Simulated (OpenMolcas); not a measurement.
**Sc²⁺ among point charges: CASSCF levels and susceptibility**

How does a field of 5 point charges split the states of Sc²⁺, and what χT follows?

Method: state-averaged CASSCF, spin-orbit coupling by RASSI with atomic mean-field integrals. Code: OpenMolcas 26.06.

1 further run of the same task is left out (it didn't finish).

## 1. The atom as given

| Item | Value |
| --- | --- |
| Species | Sc²⁺ (scandium, Z = 21, 19 electrons) |
| Basis | ANO-RCC-VDZP [5s4p2d1f], 34 functions |
| Scalar Hamiltonian | DKH2, point nucleus |
| Inactive shells | 1s 2s 2p 3s 3p |
| Active space | 1 electron in 5 orbitals (3d) |
| Some configurations of this space | 3d |
| Orbitals | optimised for each spin and parity, averaged over all roots |

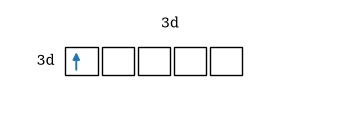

The shells outside the core, filled by Hund's rule for the drawing.

The ion sits among 5 point charges of -1.3 e arranged as a trigonal bipyramid (D3h), 2.05 Å from the ion, with the axial distance 2.276 Å. The active orbitals were held to one l.

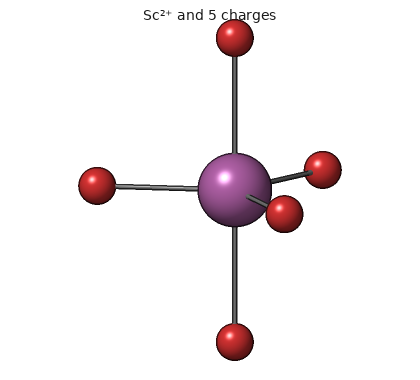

The ion and the point charges (red).

Each step is its own input file, run in one work folder so that later steps find the files of earlier ones. Labels, J, g values, rates, χT and fits are worked out afterwards by a script from the matrices that RASSI stores.

## 2. Basis and integrals

The input, a.inp:

```
&GATEWAY
Coord
1

Sc 0.0 0.0 0.0
Basis=ANO-RCC-VDZP
Group=NoSym
NoMove
AngMom=0.0 0.0 0.0
AMFI
XField
5 Angstrom 0
2.050000 0.000000 0.000000 -1.300000
-1.025000 1.775352 0.000000 -1.300000
-1.025000 -1.775352 0.000000 -1.300000
0.000000 0.000000 2.275500 -1.300000
0.000000 0.000000 -2.275500 -1.300000
&SEWARD
```

Run with:

```
$ OMP_NUM_THREADS=1 MOLCAS_MEM=1689 MOLCAS_PROJECT=a pymolcas a.inp > a.log
```

Log:

```text
Basis set label: SC.ANO-RCC...5S4P2D1F.

      Electronic valence basis set:
      ------------------
      Associated Effective Charge  21.000000 au
      Associated Actual Charge     21.000000 au
      Nuclear Model: Point charge

      Shell  nPrim  nBasis  Cartesian Spherical Contaminant
         s      21       5        X
         p      15       4        X
         d      10       2                 X
         f       6       1                 X
                  Relativistic Douglas-Kroll-Hess integrals:
                    - DKH order of Hamiltonian: 2
                    - DKH order of Properties : 0
                  Atomic mean-field integrals
```

## 3. Reference wave functions, doublets, 5 roots

The input, a.inp:

```
&RASSCF
FileOrb=start.orb
Symmetry=1
Spin=2
nActEl=1 0 0
Inactive=9
Ras2=5
CIRoot=5 5 1
SDav=5
CIMx=300
Iter=120 100
PrWF=0.3
OrbListing=Nothing
MaxOrb=0
SupSym
1
10 10 11 12 13 14 23 24 25 26 27
>>> COPY $Project.JobIph JOB001
```

Run with:

```
$ OMP_NUM_THREADS=1 MOLCAS_MEM=1689 MOLCAS_PROJECT=a pymolcas a.inp > a.log
```

start.orb holds the contracted functions of the basis, ordered by shell, or the orbitals of the step before.

Log, cut to the lines that bear on the results:

```text
[...]
      Number of active orbitals                  5
[...]
      Spin quantum number                      0.5
[...]
      Active orbitals                            5
[...]
      Number of CSFs                             5
      Number of root(s) required                 5
[...]
      Convergence after  7 iterations
[...]
      Natural orbitals and occupation numbers for root  1
      sym 1:   0.000000   0.000000   0.000000   1.000000   0.000000
      Natural orbitals and occupation numbers for root  2
      sym 1:   0.000000   1.000000   0.000000   0.000000   0.000000
      Natural orbitals and occupation numbers for root  3
      sym 1:   0.000000  -0.000000  -0.000000  -0.000000   1.000000
::    RASSCF root number  1 Total energy:   -765.87401443
::    RASSCF root number  2 Total energy:   -765.87401443
::    RASSCF root number  3 Total energy:   -765.85495666
::    RASSCF root number  4 Total energy:   -765.85495666
::    RASSCF root number  5 Total energy:   -765.83687532
```

## 4. State interaction with spin-orbit coupling

The input, a.inp:

```
&RASSI
NrOfJobIphs=1 5
1 2 3 4 5
IphNames
JOB001
EJob
SpinOrbit
DIPRint=1.0
SOCoupling=1000.0
Subsets=2
Property=9
'ANGMOM' 1 'ANGMOM' 2 'ANGMOM' 3 'MLTPL  1' 1 'MLTPL  1' 2 'MLTPL  1' 3
'AMFI' 1 'AMFI' 2 'AMFI' 3
SOProperty=3
'ANGMOM' 1 'ANGMOM' 2 'ANGMOM' 3
```

Run with:

```
$ OMP_NUM_THREADS=1 MOLCAS_MEM=1689 MOLCAS_PROJECT=a pymolcas a.inp > a.log
```

Log, cut to the lines that bear on the results:

```text
SPIN-FREE ENERGIES:
  (Shifted by EMIN (a.u.) =       -765.8740144269)
 SF State       Relative EMIN(au)   Rel lowest level(eV)    D:o, cm**(-1)      L_eff
     1             0.0000000000        0.0000000000              0.0000         2.0
     2             0.0000000000        0.0000000000              0.0000         2.0
     3             0.0190577646        0.5185881939           4182.6959         2.0
     4             0.0190577678        0.5185882814           4182.6966         2.0
     5             0.0371391028        1.0106064721           8151.0909         2.0
     Dipole printing threshold changed to   1.00000000E+00
[...]
Eigenvalues of complex Hamiltonian:
   -----------------------------------
  (Shifted by EMIN (a.u.) =       -765.8740144269)
 SO State       Relative EMIN(au)   Rel lowest level(eV)    D:o, cm**(-1)     J-value
     1            -0.0001654964        0.0000000000              0.0000         1.9
     2            -0.0001654964        0.0000000000              0.0000         1.9
     3             0.0001548068        0.0087158925             70.2984         1.9
     4             0.0001548068        0.0087158925             70.2984         1.9
     5             0.0187210939        0.5139303026           4145.1274         1.2
     6             0.0187210939        0.5139303026           4145.1274         1.2
     7             0.0194003725        0.5324144143           4294.2119         1.2
     8             0.0194003725        0.5324144143           4294.2119         1.2
     9             0.0371438586        1.0152392682           8188.4569         2.1
    10             0.0371438586        1.0152392682           8188.4569         2.1
Weights of the five most important spin-orbit-free states for each spin-orbit state.
[...]
```

These steps took 1.5 s in all on 1 thread of Arm Neoverse V1, shared host.

States without spin-orbit coupling:

```
state  degeneracy  E (cm-1)  free-ion L (%)
   2E           2         0         D (100)
   2E           2      4183         D (100)
  2A1           1      8151         D (100)
```

With spin-orbit coupling:

```json
{"E (cm-1)": "0.0", "Degeneracy": "2", "Label": "E1/2", "2S+1": "2", "g": "0.00 0.05 0.05"}
{"E (cm-1)": "70.3", "Degeneracy": "2", "Label": "E3/2", "2S+1": "2", "g": "0.00 0.00 4.00"}
{"E (cm-1)": "4145", "Degeneracy": "2", "Label": "E3/2", "2S+1": "2", "g": "0.00 0.00 2.00"}
{"E (cm-1)": "4294", "Degeneracy": "2", "Label": "E1/2", "2S+1": "2", "g": "0.00 0.00 6.00"}
{"E (cm-1)": "8188", "Degeneracy": "2", "Label": "E1/2", "2S+1": "2", "g": "2.00 2.06 2.06"}
```

Labels of spin-orbit levels are those of the rotation subgroup (D3 for D3h). Principal g values are given for doublets only; a zero marks a field direction without first-order Zeeman splitting.

Powder χT (cm³ K/mol): 0.01 at 2 K, 0.02 at 5 K, 0.05 at 10 K, 0.10 at 20 K, 0.24 at 50 K, 0.37 at 100 K, 0.42 at 150 K, 0.45 at 200 K, 0.47 at 250 K, 0.49 at 300 K.

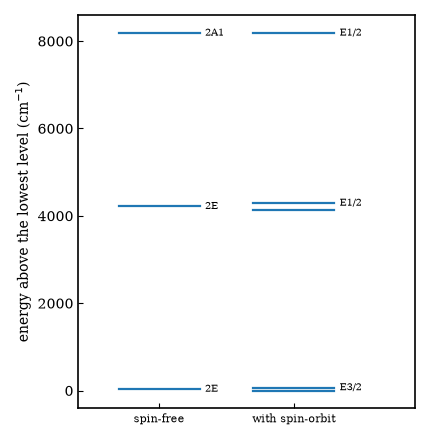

The states in the field without (left) and with (right) spin-orbit coupling.

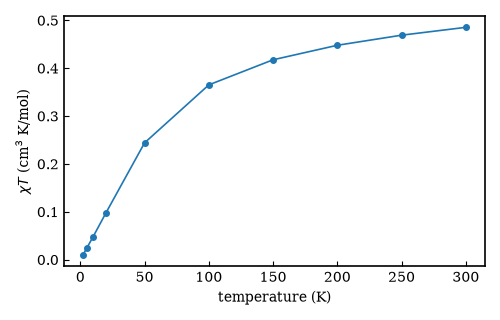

χT against temperature.

Orbitals of the lowest block (energies include the constant potential of the surroundings):

```
shell     space  energy (hartree)  mean occupation  ⟨r²⟩ (bohr²)
   1s  inactive         -165.7983            2.000       0.00713
   2s  inactive          -18.2337            2.000         0.137
   2p  inactive          -14.6604            6.000         0.115
   3s  inactive           -1.5508            2.000          1.33
   3p  inactive           -0.5387            6.000          1.59
   3d      RAS2                              1.000          3.76
```

## 5. What came out

| quantity | value |
| --- | --- |
| method | CASSCF |
| spin-free ground state | 2E, 2-fold in its orbital part |
| first state of the same spin within the active space | 2E at 4180 cm⁻¹ |
| lowest level | 2-fold E1/2, g = 0.00, 0.05, 0.05 |
| next level | 70.3 cm⁻¹ |
| χT at 300 K | 0.49 cm³ K/mol |
| effective moment at 300 K | 1.97 μB |

**Reading.** The spin-free ground state (2E) comes to 100 % from free-ion D terms and keeps the highest spin of the shell. χT at 300 K is 0.49, against 0.38 cm³ K/mol for the spin alone, so orbital moment adds to it. The field of point charges can differ much from that of real complexes. This is an electrostatic model: the charges have no orbitals.
